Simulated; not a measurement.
# Anharmonic phonons and stability of AlP (F-43m), part 2 of 2

Wanted: self-consistent phonon frequencies, thermal pressure and a stability verdict for AlP.

DFT LDA, scalar-relativistic, plane waves, PAW; PAW set soft_1.

So far. Step 2 (A first coarse run): The start is under -0.79 GPa at this level and looks like an insulator or semiconductor on this mesh. Step 4 (Relaxing to small residual forces and stress): The residual pressure is 0.0014 GPa, small enough for phonons. The relaxed cell has a = 5.434 Å (conventional setting).

The database entry behind the starting cell differs from later determinations by our own check (0.1 to 0.3 % short, probably kX units), so it need not match the best structure at ambient conditions.

**5. Self-consistent phonons**

Displacements are drawn from a Gaussian whose width depends on temperature, the forces on them update the Gaussian until it is self-consistent, and the free energy's curvature decides stability.

File input.yaml:

```yaml
crystal:
  lattice:
    - [0.0, 2.7169490096, 2.7169490096]
    - [2.7169490096, 0.0, 2.7169490096]
    - [2.7169490096, 2.7169490096, 0.0]
  atoms:
    - { symbol: Al, position: [0.0, 0.0, 0.0] }
    - { symbol: P, position: [0.25, 0.25, 0.25] }
kpoints:
  mp_grid: { grid: [6, 6, 6] }
hamiltonian:
  xc: lda
  pseudopotentials: { kind: paw, paw: { folder: soft_1 }, xc_functional: pbe }
scf:
  occupations: { method: fixed }
  lower_state_search: "off"
output:
  stress: true
  eigenvalues: true
phonons:
  method: fd
  dielectric: false
  supercell: [2, 2, 2]
  temperatures: { t_max: 1000, t_step: 50 }
  qpath:
    path:
      - [[0.0, 0.0, 0.0], [-0.5, -0.5, 0.0], [-0.375, -0.375, 0.25]]
      - [[-0.375, 0.0, 0.375], [0.0, 0.0, 0.0], [0.0, 0.0, 0.5], [-0.5, -0.25, 0.25], [-0.5, -0.5, 0.0]]
    npoints: 10
  self_consistent:
    temperatures: [100.0, 300.0, 600.0]
    max_frames: 96
    max_frequency_error: 3.0
```

Run with:

```sh
dft run input.yaml --threads 8 --pin off --max-ram 16384MiB --backend cpu --events-out ev --progress --plain --runs-dir out
```

Numbers of over 12 decimals in the logs are rounded to 6 here.

Log:

```text
[...]
Crystal: 16 atoms, lattice volume = 320.896 Å³
Basis set: ecut = 420 eV, 6231 PW (Γ)
Bands: 48, of which v1, the nominal top of the filled ones, is band 32 counted from 1 (31 counted from 0)
Symmetry: 192 space group operations
k-points: 4 of 27 (time reversal used)
[...]
SCF iter   1: F=—  HF=-9920.252022 eV  |F-HF|=—  |Δ(HF+E_count)|=         —  Δρ=4.40e-8  dr2=4.05e-12  ethr=1.00e-12  ⟨swp⟩=3.0  Hψ=482  notcnv=0
[...]
SCF iter   2: F=-9920.252022 eV  HF=-9920.252022 eV  |F-HF|=0.00e0  |Δ(HF+E_count)|=  3.64e-12  Δρ=2.40e-8  dr2=1.24e-12  ethr=1.00e-12  ⟨swp⟩=3.0  Hψ=444  notcnv=0
SCF 1 converged in 2 iterations: F = -9920.252022 eV  dr2 = 1.24e-12
[...]
Symmetry: 2 space group operations
k-points: 10 of 27 (time reversal used)
[...]
SCF iter   7: F=-9920.251986 eV  HF=-9920.251986 eV  |F-HF|=1.82e-12  |Δ(HF+E_count)|=  3.64e-12  Δρ=1.64e-8  dr2=1.34e-12  ethr=1.00e-12  ⟨swp⟩=7.0  Hψ=2105  notcnv=0
SCF 2 converged in 7 iterations: F = -9920.251986 eV  dr2 = 1.34e-12
[...]
SCF iter   1: F=—  HF=-9920.251991 eV  |F-HF|=—  |Δ(HF+E_count)|=         —  Δρ=6.17e-5  dr2=1.94e-5  ethr=8.46e-9  ⟨swp⟩=3.8  Hψ=1975  notcnv=0  defer=83
eigensolver tolerance schedule calibrated: the retry pair's looser diagonalisation under-reported the residual by θ = 0.72 (0.13/decade); ethr = c·dr2/N_el runs at the constant in force after the calibration composes with the one it found (an armed cap, an earlier calibration), c = 6.0e-2
[...]
SCF iter   2: F=—  HF=-9920.251986 eV  |F-HF|=—  |Δ(HF+E_count)|=   4.56e-6  Δρ=3.05e-5  dr2=3.48e-6  ethr=8.46e-9  ⟨swp⟩=2.1  Hψ=633  notcnv=0  defer=83
[...]
SCF iter   6: F=-9920.251985 eV  HF=-9920.251985 eV  |F-HF|=0.00e0  |Δ(HF+E_count)|=  3.64e-12  Δρ=3.02e-8  dr2=5.42e-12  ethr=1.00e-12  ⟨swp⟩=6.3  Hψ=2354  notcnv=0
SCF 3 converged in 6 iterations: F = -9920.251985 eV  dr2 = 5.42e-12
[...]
── the supercell at rest and the probe, ahead of the frames of phonons at temperature ──
Symmetry: 1 space group operations
k-points: 14 of 27 (time reversal used)
[...]
SCF iter   1: F=—  HF=-9923.357675 eV  |F-HF|=—  |Δ(HF+E_count)|=         —  Δρ=4.54e-2  dr2=8.62e0  ethr=3.10e-3  ⟨swp⟩=7.3  Hψ=3095  notcnv=0  defer=156
[...]
SCF iter   9: F=-9920.252022 eV  HF=-9920.252022 eV  |F-HF|=2.55e-11  |Δ(HF+E_count)|=  6.93e-10  Δρ=1.48e-7  dr2=8.54e-11  ethr=2.50e-12  ⟨swp⟩=5.0  Hψ=2302  notcnv=0
SCF 1 converged in 9 iterations: F = -9920.252022 eV  dr2 = 8.54e-11
[...]
SCF iter   1: F=—  HF=-9923.355451 eV  |F-HF|=—  |Δ(HF+E_count)|=         —  Δρ=4.53e-2  dr2=8.61e0  ethr=3.10e-3  ⟨swp⟩=7.3  Hψ=3101  notcnv=0  defer=152
[...]
SCF iter   9: F=-9920.249828 eV  HF=-9920.249828 eV  |F-HF|=2.33e-10  |Δ(HF+E_count)|=  9.30e-10  Δρ=3.25e-7  dr2=4.59e-10  ethr=2.50e-12  ⟨swp⟩=5.4  Hψ=2363  notcnv=0
SCF 2 converged in 9 iterations: F = -9920.249828 eV  dr2 = 4.59e-10
[...]
── population 1 of phonons at temperature: 8 frames at 600 K, the first ──
── frame 1/8 of population 1 ──
[...]
SCF iter   1: F=—  HF=-9922.559574 eV  |F-HF|=—  |Δ(HF+E_count)|=         —  Δρ=4.53e-2  dr2=8.75e0  ethr=3.10e-3  ⟨swp⟩=7.3  Hψ=3048  notcnv=0  defer=177
[...]
SCF iter  10: F=-9919.409277 eV  HF=-9919.409277 eV  |F-HF|=3.46e-11  |Δ(HF+E_count)|=  3.93e-10  Δρ=1.27e-7  dr2=7.37e-11  ethr=2.50e-12  ⟨swp⟩=5.0  Hψ=2262  notcnv=0
SCF 1 converged in 10 iterations: F = -9919.409277 eV  dr2 = 7.37e-11
[...]
── frame 2/8 of population 1 ──
SCF iter   1: F=—  HF=-9922.589824 eV  |F-HF|=—  |Δ(HF+E_count)|=         —  Δρ=4.53e-2  dr2=8.74e0  ethr=3.10e-3  ⟨swp⟩=7.3  Hψ=3035  notcnv=0  defer=179
[...]
SCF iter  10: F=-9919.445822 eV  HF=-9919.445822 eV  |F-HF|=4.18e-11  |Δ(HF+E_count)|=  4.77e-10  Δρ=1.25e-7  dr2=7.48e-11  ethr=2.50e-12  ⟨swp⟩=5.0  Hψ=2304  notcnv=0
SCF 1 converged in 10 iterations: F = -9919.445822 eV  dr2 = 7.48e-11
[...]
── frame 3/8 of population 1 ──
SCF iter   1: F=—  HF=-9922.227090 eV  |F-HF|=—  |Δ(HF+E_count)|=         —  Δρ=4.51e-2  dr2=8.75e0  ethr=3.10e-3  ⟨swp⟩=7.5  Hψ=3102  notcnv=0  defer=180
[...]
SCF iter  10: F=-9919.101520 eV  HF=-9919.101520 eV  |F-HF|=3.46e-11  |Δ(HF+E_count)|=  3.27e-10  Δρ=1.31e-7  dr2=7.99e-11  ethr=2.50e-12  ⟨swp⟩=5.0  Hψ=2275  notcnv=0
SCF 1 converged in 10 iterations: F = -9919.101520 eV  dr2 = 7.99e-11
── frame 4/8 of population 1 ──
SCF iter   1: F=—  HF=-9922.189163 eV  |F-HF|=—  |Δ(HF+E_count)|=         —  Δρ=4.51e-2  dr2=8.77e0  ethr=3.10e-3  ⟨swp⟩=7.4  Hψ=3070  notcnv=0  defer=181
[...]
atom  15  Al     0.00000000    -0.00000000    -0.00000000
  atom  16  P     -0.00000000     0.00000000     0.00000000
  max |Σ_I F_I| component: 1.02e-16 eV/Å
--- Stress (GPa, compression-positive) ---
        0.039793      -0.000000       0.000000
       -0.000000       0.039793      -0.000000
        0.000000       0.000000       0.039793
  P = ⅓ Tr σ = 0.0398 GPa (0.398 kbar)
--- Band table (eV) ---
  k-point 0: bands = [... 28 lower, 4.2233, 4.9978, 4.9978, 4.9978, 6.4121, 6.4121, 6.4121, 7.3223, ... 12 higher]
  k-point 1: bands = [... 28 lower, 4.3742, 4.3742, 4.7503, 4.7503, 7.1283, 7.1283, 7.1283, 7.9522, ... 12 higher]
  k-point 2: bands = [... 28 lower, 4.1610, 4.1610, 4.2328, 4.2328, 7.0731, 8.0501, 8.1943, 8.1943, ... 12 higher]
  k-point 3: bands = [... 28 lower, 3.6279, 3.7984, 3.7984, 4.6880, 7.6908, 8.2879, 8.2879, 8.7455, ... 12 higher]
--- The result so far, ahead of the rings of phonons at temperature, which the run's own result has too ---
--- Phonons: 2 displaced members + reference (amplitude 0.0025 Å, Σ member SCF iterations 13) ---
  symmetry images taken by strict's conditions (phonons.symmetry_images: auto; settled by the asymmetry read); asymmetry of the core-correction force 3.9e-7 eV/Å at the most on a site, 5.3e-6 eV/Å summed over every site of the supercell
  ASR residual: 3.679e-4 → 0.000e0 eV/Å²; symmetrization residual: 1.015e-4 eV/Å²
  largest component of a force at the reference: 5.7e-17 eV/Å
  ASR residual per site (eV/Å²): 9.95e-5 3.68e-4
  Γ frequencies (cm⁻¹): 0.00 0.00 0.00 440.28 440.28 440.28
  density of states and harmonic sums: on the 2×2×2 q-mesh (no non-analytic term)
[...]
the ions' mean positions are those at rest
    free energy -1239.925603 ± 0.000011 eV a cell, of which vibrations 0.105900; entropy 9.628 ± 0.008 J/(mol·K) of cells
      by the supercell's own 45 modes alone, which lack the rigid motions: not to be laid beside figures on a mesh. There are none: the force constants hold no dipole–dipole term between the supercell's wave vectors
      the supercell's own free energy is the best Gaussian's, an upper bound on the crystal's, by how much is not told
    pressure 0.3995 ± 0.0097 GPa; at rest 0.0398, so that the ions' motion makes +0.3597
      stress (GPa, positive in compression): xx 0.3995 ± 0.0097, yy 0.3995 ± 0.0097, zz 0.3995 ± 0.0097, yz 0.0000 ± 0.0000, xz 0.0000 ± 0.0000, xy -0.0000 ± 0.0000
[...]
nothing is told beyond the Gaussian: the rings are not walked yet
    frequencies (cm⁻¹; below zero: imaginary; ±: error) of the harmonic crystal, of the Gaussian, of the free energy's second derivatives, each in its own ascending order
      q 0.0000 0.0000 0.0000
           440.28      440.05 ±  0.15      436.19 ±  0.23
           440.28      440.05 ±  0.15      436.19 ±  0.23
           440.28      440.05 ±  0.15      436.19 ±  0.23
      q 0.0000 0.0000 0.5000, and 3 like it
           101.66      100.38 ±  0.10      100.05 ±  0.09
           101.66      100.38 ±  0.10      100.05 ±  0.09
           336.28      335.08 ±  0.10      333.83 ±  0.50
           402.93      403.69 ±  0.10      401.72 ±  0.33
           426.94      427.26 ±  0.09      424.04 ±  0.10
           426.94      427.26 ±  0.09      424.04 ±  0.10
      q 0.0000 0.5000 0.5000, and 2 like it
           138.12      136.43 ±  0.09      135.83 ±  0.10
           138.12      136.43 ±  0.09      135.83 ±  0.10
           352.77      352.71 ±  0.14      351.26 ±  0.14
           412.80      412.32 ±  0.17      410.67 ±  0.44
           412.80      413.97 ±  0.15      411.16 ±  0.19
           413.09      413.97 ±  0.15      411.16 ±  0.19
  at 300 K
[...]
the ions' mean positions are those at rest
[...]
pressure 0.3576 ± 0.0056 GPa; at rest 0.0398, so that the ions' motion makes +0.3178
[...]
nothing is told beyond the Gaussian: the rings are not walked yet
[...]
q 0.0000 0.0000 0.0000
           440.28      438.03 ±  0.19      429.52 ±  0.27
           440.28      438.03 ±  0.19      429.52 ±  0.27
           440.28      438.03 ±  0.19      429.52 ±  0.27
      q 0.0000 0.0000 0.5000, and 3 like it
           101.66      100.52 ±  0.06       99.68 ±  0.06
           101.66      100.52 ±  0.06       99.68 ±  0.06
           336.28      333.95 ±  0.16      331.18 ±  0.21
           402.93      401.69 ±  0.10      397.64 ±  0.30
           426.94      425.30 ±  0.12      418.48 ±  0.16
           426.94      425.30 ±  0.12      418.48 ±  0.16
      q 0.0000 0.5000 0.5000, and 2 like it
           138.12      137.06 ±  0.07      135.55 ±  0.12
           138.12      137.06 ±  0.07      135.55 ±  0.12
           352.77      351.47 ±  0.18      348.48 ±  0.18
           412.80      410.02 ±  0.20      406.27 ±  0.27
           412.80      412.01 ±  0.15      406.27 ±  0.27
           413.09      412.01 ±  0.15      406.56 ±  0.23
  at 600 K
[...]
the ions' mean positions are those at rest
[...]
pressure 0.4720 ± 0.0178 GPa; at rest 0.0398, so that the ions' motion makes +0.4322
[...]
nothing is told beyond the Gaussian: the rings are not walked yet
[...]
q 0.0000 0.0000 0.0000
           440.28      435.08 ±  0.25      419.10 ±  0.44
           440.28      435.08 ±  0.25      419.10 ±  0.44
           440.28      435.08 ±  0.25      419.10 ±  0.44
      q 0.0000 0.0000 0.5000, and 3 like it
           101.66      100.05 ±  0.33       98.40 ±  0.35
           101.66      100.05 ±  0.33       98.40 ±  0.35
           336.28      331.78 ±  0.51      326.59 ±  0.55
           402.93      399.78 ±  0.46      392.10 ±  0.58
           426.94      422.75 ±  0.23      409.82 ±  0.39
           426.94      422.75 ±  0.23      409.82 ±  0.39
      q 0.0000 0.5000 0.5000, and 2 like it
           138.12      136.88 ±  0.46      134.02 ±  0.52
[...]
ASR residual: 3.679e-4 → 0.000e0 eV/Å²; symmetrization residual: 1.015e-4 eV/Å²
  largest component of a force at the reference: 5.7e-17 eV/Å
  ASR residual per site (eV/Å²): 9.95e-5 3.68e-4
  Γ frequencies (cm⁻¹): 0.00 0.00 0.00 440.28 440.28 440.28
  density of states and harmonic sums: on the 2×2×2 q-mesh (no non-analytic term)
[...]
--- Phonons at temperature: the self-consistent harmonic approximation ---
  32 frames of 16 atoms (2×2×2 cells), in populations of 8, 8 at 600 K and 8 at 300 K and 8 at 100 K: nothing lacks frames
  at 100 K
[...]
the ions' mean positions are those at rest
[...]
pressure 0.3995 ± 0.0097 GPa; at rest 0.0398, so that the ions' motion makes +0.3597
[...]
beyond the Gaussian, in the hollow that it stands in and those that the ions reach from there, by exact statistics on the surface that is fitted to the frames (rings of 14 beads):
      free energy -0.000140 ± 0.000027 eV a cell
      leaving out a pair of frames, or group of many, changes the fitted energy by up to 0.01 k_B T, T the rings' temperature (one standard deviation); of these ± those of the frequencies lack the bias that few frames leave, and those of the mean squares the mean places' part of it
      pressure -0.0019 ± 0.0008 GPa; with it, by the rings' own mean, 0.3976 ± 0.0098, so that the ions' motion makes +0.3578: by the supercell's own 45 modes alone, as the Gaussian's
      mean square displacement, over the three axes, of site 0 from 0, Al, the most changed: 0.01020 ± 0.00003 Å², of which +0.00006 beyond the Gaussian's
      softest frequency by how far the rings' centres move (above zero always: no sign of whether the crystal stands): 100.04 ± 0.11 cm⁻¹ at q 0.0000 0.0000 0.5000
[...]
q 0.0000 0.0000 0.0000
[...]
q 0.0000 0.0000 0.5000, and 3 like it
[...]
q 0.0000 0.5000 0.5000, and 2 like it
[...]
at 300 K
[...]
the ions' mean positions are those at rest
[...]
pressure 0.3576 ± 0.0056 GPa; at rest 0.0398, so that the ions' motion makes +0.3178
[...]
free energy -0.000579 ± 0.000060 eV a cell
[...]
q 0.0000 0.0000 0.0000
[...]
q 0.0000 0.0000 0.5000, and 3 like it
[...]
q 0.0000 0.5000 0.5000, and 2 like it
[...]
at 600 K
[...]
the ions' mean positions are those at rest
[...]
pressure 0.4720 ± 0.0178 GPa; at rest 0.0398, so that the ions' motion makes +0.4322
[...]
free energy -0.002575 ± 0.000126 eV a cell
[...]
q 0.0000 0.0000 0.0000
[...]
q 0.0000 0.0000 0.5000, and 3 like it
           101.66      100.05 ±  0.33       98.40 ±  0.35
           101.66      100.05 ±  0.33       98.40 ±  0.35
           336.28      331.78 ±  0.51      326.59 ±  0.55
           402.93      399.78 ±  0.46      392.10 ±  0.58
           426.94      422.75 ±  0.23      409.82 ±  0.39
           426.94      422.75 ±  0.23      409.82 ±  0.39
      q 0.0000 0.5000 0.5000, and 2 like it
           138.12      136.88 ±  0.46      134.02 ±  0.52
           138.12      136.88 ±  0.46      134.02 ±  0.52
           352.77      349.68 ±  0.85      343.99 ±  0.94
           412.80      407.33 ±  0.82      399.03 ±  0.35
           412.80      409.97 ±  0.21      399.03 ±  0.35
           413.09      409.97 ±  0.21      400.79 ±  0.91
```

The job ended after 2.3 min (8 threads of Arm Neoverse V1, shared host; peak memory 1 GiB).

This step gave:

```
point group                     : -43m
frames solved                   : 32
pressure of the lattice at rest : 0.03979 GPa
```

100 K; each column in its own order of rank; one wavevector of each set of like ones; translations left out; no LO-TO term. Modes at 100K, by row:

```tsv
q1	q2	q3	rank	harmonic (cm⁻¹)	gaussian (cm⁻¹)	gaussian error (cm⁻¹)	hessian (cm⁻¹)	hessian error (cm⁻¹)	path integral (cm⁻¹)	path integral error (cm⁻¹)
0	0	0	1	440.3	440.1	0.1	436.2	0.2	436	0.7
0	0	0	2	440.3	440.1	0.1	436.2	0.2	436	0.7
0	0	0	3	440.3	440.1	0.1	436.2	0.2	436	0.7
0	0	0.5	1	101.7	100.4	0.1	100	0.1	100	0.1
0	0	0.5	2	101.7	100.4	0.1	100	0.1	100	0.1
0	0	0.5	3	336.3	335.1	0.1	333.8	0.5	333.8	0.3
0	0	0.5	4	402.9	403.7	0.1	401.7	0.3	401.6	0.3
0	0	0.5	5	426.9	427.3	0.1	424	0.1	424.1	0.4
0	0	0.5	6	426.9	427.3	0.1	424	0.1	424.1	0.4
0	0.5	0.5	1	138.1	136.4	0.1	135.8	0.1	135.8	0.1
0	0.5	0.5	2	138.1	136.4	0.1	135.8	0.1	135.8	0.1
0	0.5	0.5	3	352.8	352.7	0.1	351.3	0.1	351	0.3
0	0.5	0.5	4	412.8	412.3	0.2	410.7	0.4	410.5	0.3
0	0.5	0.5	5	412.8	414	0.2	411.2	0.2	411.2	0.4
0	0.5	0.5	6	413.1	414	0.2	411.2	0.2	411.2	0.4
```

300 K; each column in its own order of rank; one wavevector of each set of like ones; translations left out; no LO-TO term. Modes at 300K, by row:

```tsv
q1	q2	q3	rank	harmonic (cm⁻¹)	gaussian (cm⁻¹)	gaussian error (cm⁻¹)	hessian (cm⁻¹)	hessian error (cm⁻¹)	path integral (cm⁻¹)	path integral error (cm⁻¹)
0	0	0	1	440.3	438	0.2	429.5	0.3	428.6	0.6
0	0	0	2	440.3	438	0.2	429.5	0.3	428.6	0.6
0	0	0	3	440.3	438	0.2	429.5	0.3	428.6	0.6
0	0	0.5	1	101.7	100.5	0.1	99.7	0.1	99.6	0.1
0	0	0.5	2	101.7	100.5	0.1	99.7	0.1	99.6	0.1
0	0	0.5	3	336.3	333.9	0.2	331.2	0.2	331	0.4
0	0	0.5	4	402.9	401.7	0.1	397.6	0.3	397.3	0.4
0	0	0.5	5	426.9	425.3	0.1	418.5	0.2	418.2	0.5
0	0	0.5	6	426.9	425.3	0.1	418.5	0.2	418.2	0.5
0	0.5	0.5	1	138.1	137.1	0.1	135.6	0.1	135.5	0.1
0	0.5	0.5	2	138.1	137.1	0.1	135.6	0.1	135.5	0.1
0	0.5	0.5	3	352.8	351.5	0.2	348.5	0.2	348.6	0.6
0	0.5	0.5	4	412.8	410	0.2	406.3	0.3	405.8	0.3
0	0.5	0.5	5	412.8	412	0.1	406.3	0.3	405.8	0.3
0	0.5	0.5	6	413.1	412	0.1	406.6	0.2	406.1	0.4
```

600 K; each column in its own order of rank; one wavevector of each set of like ones; translations left out; no LO-TO term. Modes at 600K, by row:

```tsv
q1	q2	q3	rank	harmonic (cm⁻¹)	gaussian (cm⁻¹)	gaussian error (cm⁻¹)	hessian (cm⁻¹)	hessian error (cm⁻¹)	path integral (cm⁻¹)	path integral error (cm⁻¹)
0	0	0	1	440.3	435.1	0.2	419.1	0.4	415.2	1.8
0	0	0	2	440.3	435.1	0.2	419.1	0.4	415.2	1.8
0	0	0	3	440.3	435.1	0.2	419.1	0.4	415.2	1.8
0	0	0.5	1	101.7	100.1	0.3	98.4	0.3	98.2	0.3
0	0	0.5	2	101.7	100.1	0.3	98.4	0.3	98.2	0.3
0	0	0.5	3	336.3	331.8	0.5	326.6	0.5	325.6	0.7
0	0	0.5	4	402.9	399.8	0.5	392.1	0.6	390.6	0.7
0	0	0.5	5	426.9	422.7	0.2	409.8	0.4	408.2	0.8
0	0	0.5	6	426.9	422.7	0.2	409.8	0.4	408.2	0.8
0	0.5	0.5	1	138.1	136.9	0.5	134	0.5	134.1	0.2
0	0.5	0.5	2	138.1	136.9	0.5	134	0.5	134.1	0.2
0	0.5	0.5	3	352.8	349.7	0.8	344	0.9	343.8	0.5
0	0.5	0.5	4	412.8	407.3	0.8	399	0.3	398.2	0.6
0	0.5	0.5	5	412.8	410	0.2	399	0.3	398.2	0.6
0	0.5	0.5	6	413.1	410	0.2	400.8	0.9	399.8	0.9
```

By temperature, by row:

```tsv
T (K)	verdict	pressure (GPa)	error (GPa)	vibrational free energy (eV/cell)	entropy (J/mol-cell/K)	free energy beyond the Gaussian (eV/cell)	mean-square displacement of the first Al, sum over three axes, rings (Å²)	rings doubtful
100	stable	0.3995	0.0097	0.1059	9.628	-1.40e-4	0.0102	false
300	stable	0.3576	0.0056	0.05415	39.29	-5.79e-4	0.02255	false
600	stable	0.472	0.018	-0.1174	68.45	-0.00258	0.04444	false
```

Table of lowest frequency on the supercell's wavevectors (translations apart) by temperature:

```tsv
temperature (K)	harmonic (cm⁻¹)	gaussian (cm⁻¹)	hessian (cm⁻¹)	path integral (cm⁻¹)
100	102	100	100	100
300	102	100	99.7	99.6
600	102	100	98.4	98.2
```

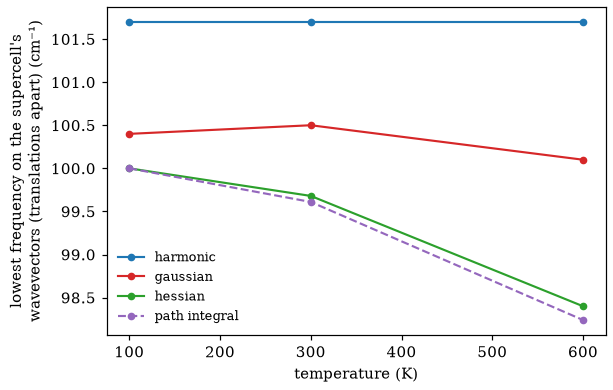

Lowest frequency on the supercell's wavevectors (translations apart), plotted against temperature.

Free-energy Hessian at 600 K, interpolated by phonopy, no LO-TO term. The phonon branches at the labelled points (cm⁻¹):

```tsv
point	branch 1	branch 2	branch 3	branch 4	branch 5	branch 6
Γ	0	0	0	419	419	419
X	134	134	344	399	399	401
U	124	200	324	363	402	424
jump to K	124	200	324	363	402	424
Γ	0	0	0	419	419	419
L	98	98	327	392	410	410
W	160	192	325	352	407	423
X	134	134	344	399	399	401
```

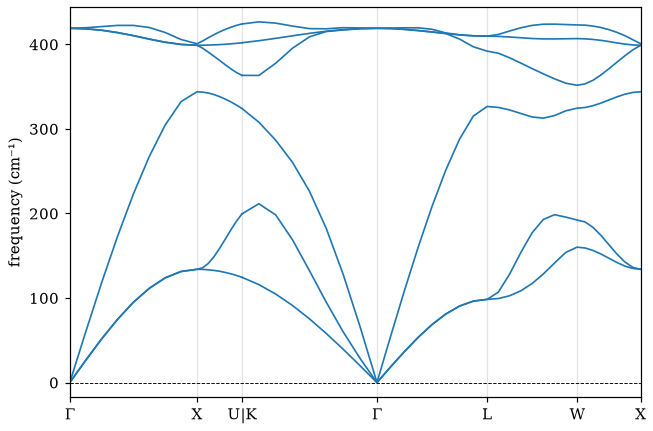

Phonon branches along the path.

The highest branch reaches 427 cm⁻¹ on this path, between K and Γ. No branch goes imaginary on this path.

**6. Summary of results**

```json
{"100 K": "stable; softest mode 100 cm⁻¹ (harmonic 102); pressure 0.400 GPa", "300 K": "stable; softest mode 99.7 cm⁻¹ (harmonic 102); pressure 0.358 GPa", "600 K": "stable; softest mode 98.4 cm⁻¹ (harmonic 102); pressure 0.472 GPa"}
```

What this shows: At fixed cell AlP is judged stable at 100 K, stable at 300 K and stable at 600 K. The crystal is harmonically stable on these wavevectors; at fixed cell its lowest frequency is 102 cm⁻¹ in the harmonic picture and 98.4 cm⁻¹ from the free energy at 600 K. At 600 K the largest relative shift among harmonically stable modes above 20 cm⁻¹ that exceeds three times its error is at q = (0, 0, 0): 440 cm⁻¹ becomes 419 ± 0.4 cm⁻¹, matching modes by rank. The pressure column includes 0.040 GPa of the lattice at rest on the supercell's coarser k-mesh; in the Gaussian the ions' motion adds +0.43 GPa at 600 K, from the supercell's own modes alone. The cell is held fixed, the 16-atom supercell samples only its own wavevectors, and LO–TO splitting and linewidths are not included; the verdicts are statistical. The PAW files were made for PBE and are used here under another functional, for which the program regenerates the frozen cores.

[Logs are printed without paths, hosts, clocks, repeated set-up lines and the standing remarks that a program may print on its own settings, such as how far it seeks lower states.]

[Hosts, paths, dates, database ids (printed as entryN), source tags and the programs' standing remarks are cut or masked in the printed files.]

[A step with changed settings may run another functional than the one named; its input shows which.]
